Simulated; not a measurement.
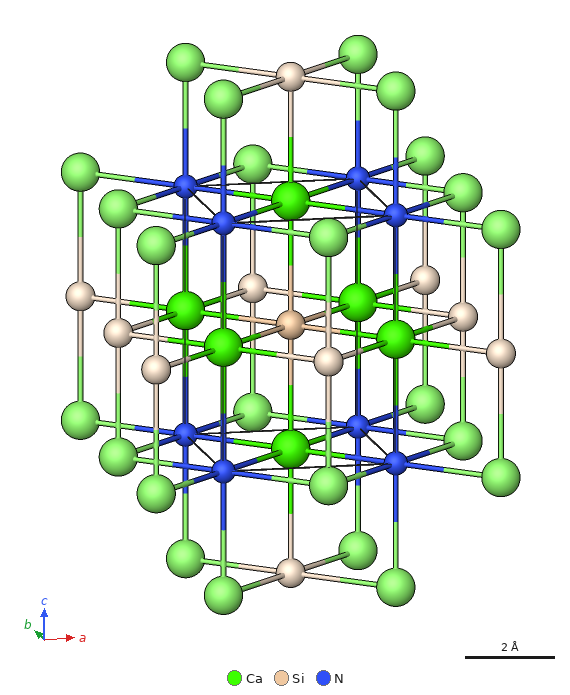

Structure drawing (ball-and-stick), viewed slightly off an axis. The conventional unit cell is outlined; an atom on or near a face, edge or corner is repeated at each equivalent position. Atoms just outside the outline that bond to atoms inside are added, in fainter colours. Cell: a = 3.97 Å, b = 3.97 Å, c = 5.71 Å, α = 90.00°, β = 90.00°, γ = 90.00°.

Provenance: a structure type filled with these elements by a generator (whether the compound takes this form wasn't checked). Earlier steps of the study, as a rule a relaxation of our own, may have changed the cell and positions, so they can lie some per cent off the listed ones. It was run through an electronic-structure code as a DFT input.

In words:

Answer. Composition: Ca₂SiN. Its lattice is primitive tetragonal, its space group P4/mmm (No. 123). Cell content 2 Ca, 1 Si, 1 N; Z = 1. Each Si is bonded to six Ca in an octahedral arrangement at about 2.8 Å. The coordination shell of N holds six Ca in an octahedral arrangement at about 2.8 Å. Ca takes two kinds of site: 1b with four Si and two N in an octahedral arrangement (about 2.8 Å to Si, 2.9 Å to N); 1c with four N and two Si in an octahedral arrangement (about 2.8 Å to N, 2.9 Å to Si). The bonds build a three-dimensional framework.

The calculation used an electronic-structure code, DFT PBE, scalar-relativistic, plane waves, PAW, with E_cut = 420 eV, a 12×12×8 mesh of k-points, Gaussian smearing of 0.1 eV, collinear spins.

Which atoms carry magnetic moments in this run, and how do they order?

Answer. The state reached is ferromagnetic. Sizes: Si 0.4 μB and N 1.0 μB; net moment 2.0 μB in the run's cell of 4 atoms.

What is the band gap, if any?

Answer. A metal: bands cross the Fermi level.

Predict the Bader charges.

Answer. Ca +1.29 to +1.41 e; Si -1.32 e; N -1.39 e.

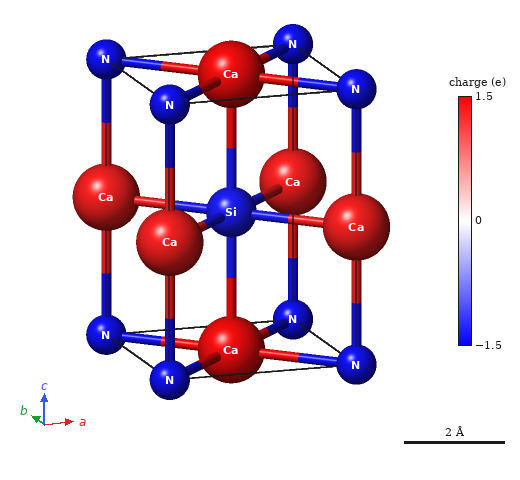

The atoms coloured by those charges. The run's cell of 4 atoms is drawn.

Are forces and stress small enough to call this relaxed?

Answer. Yes. All forces vanish to within 0.01 eV/Å. The pressure is 0.0 GPa, close to zero.

Time and hardware: the run behind this (4 atoms in its input, 3 SCF iterations) took 3.2 min of wall time on one thread of Intel Xeon at 2.5 GHz (Skylake/Cascade Lake), with a peak memory of 0.69 GiB. Launch command: `dft run input.yaml --threads 1 --pin off --max-ram 2560MiB --backend cpu --events-out ev --progress --plain --runs-dir out`. The host was shared with other jobs. The program was a development build.
